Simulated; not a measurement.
Single-point calculation of H₄TeSe

The run: single-point calculation of H₄TeSe, SMILES [SeH2].[TeH2]. Method and program: RKS B3LYP-D4/def2-TZVPPD.

The geometry: rigid move from PBE0-D4/def2-TZVP.

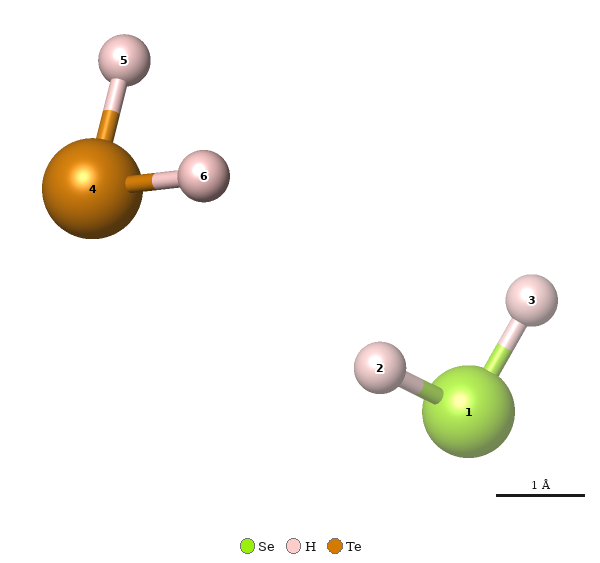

**Figure 1.** The structure as given in the input (ball-and-stick view, seen at a tilt; atoms are numbered from 1 in the order of the input). Bond lengths as drawn: H–Se 1.47 Å and H–Te 1.66 Å.

## The input
```yaml
crystal:
  periodic: [false, false, false]
  atoms:
    - {symbol: Se, position_ang: [-0.573184, 0.051673, -2.453658]}
    - {symbol: H, position_ang: [-0.647101, 0.092037, -0.981885]}
    - {symbol: H, position_ang: [0.892909, 0.074673, -2.414076]}
    - {symbol: Te, position_ang: [-0.513369, 0.046910, 4.251275]}
    - {symbol: H, position_ang: [0.913417, 0.876540, 4.120060]}
    - {symbol: H, position_ang: [0.301920, -1.391817, 4.174194]}
basis:
  gaussian: {orbitals: "def2-TZVPPD.json"}
hamiltonian: {xc: {name: B3LYP}, dispersion: d4}
```

Run as:
```bash
dft run in.yaml --threads 4 --pin off --events-out ev --progress --plain --max-ram 9574MiB
```

## What the program printed
```
Functional definition: B3LYP
  name "B3LYP"
  cite "Stephens, Devlin, Chabalowski & Frisch, J. Phys. Chem. 98, 11623 (1994) doi:10.1021/j100096a001"
  cite "Becke, Phys. Rev. A 38, 3098 (1988) doi:10.1103/PhysRevA.38.3098"
  cite "Lee, Yang & Parr, Phys. Rev. B 37, 785 (1988) doi:10.1103/PhysRevB.37.785"
  cite "Vosko, Wilk & Nusair, Can. J. Phys. 58, 1200 (1980) doi:10.1139/p80-159"
  parameter a0 = 0.2
  parameter ax = 0.72
  parameter ac = 0.81
  exchange = (1 - a0 - ax)*slater_x + ax*b88_x + a0*exact_x
  correlation = (1 - ac)*vwn_rpa_c + ac*lyp_c
1157 factors; their error is unknown
mean field evaluation 1: about -72710.7048 eV, gradient 1.2e1 eV
mean field evaluation 2: about -72710.9326 eV, gradient 9.0e0 eV
mean field evaluation 4: about -72711.1195 eV, gradient 3.5e-1 eV
mean field evaluation 8: about -72711.4820 eV, gradient 4.8e-1 eV
mean field evaluation 16: about -72711.4821 eV, gradient 7.2e-5 eV
mean field -72711.48214171 eV, -2672.0976830950 hartree, gradient 7.2e-5 eV, S^2 0.000000; 0 other end points of the search recorded, 0 dependent functions left out
reference -72711.48247148 eV, -2672.0976952141 hartree; 31, 31 occupied and 153, 153 virtual orbitals, 1157 factors
Total energy: -72711.55747028 eV, -2672.1004513689 hartree
```

## Results in brief

```csv
quantity,value
outcome,converged
total energy,−72711.5575 eV
mean-field energy,−72711.4825 eV
dispersion energy,−0.0750 eV
SCF solution under orbital rotations,stable
hardware,"4 threads of AMD EPYC, 15 GiB of memory available, shared host"
wall time,0.7 s (CPU time 2.3 s)
peak memory,0.41 GiB
```
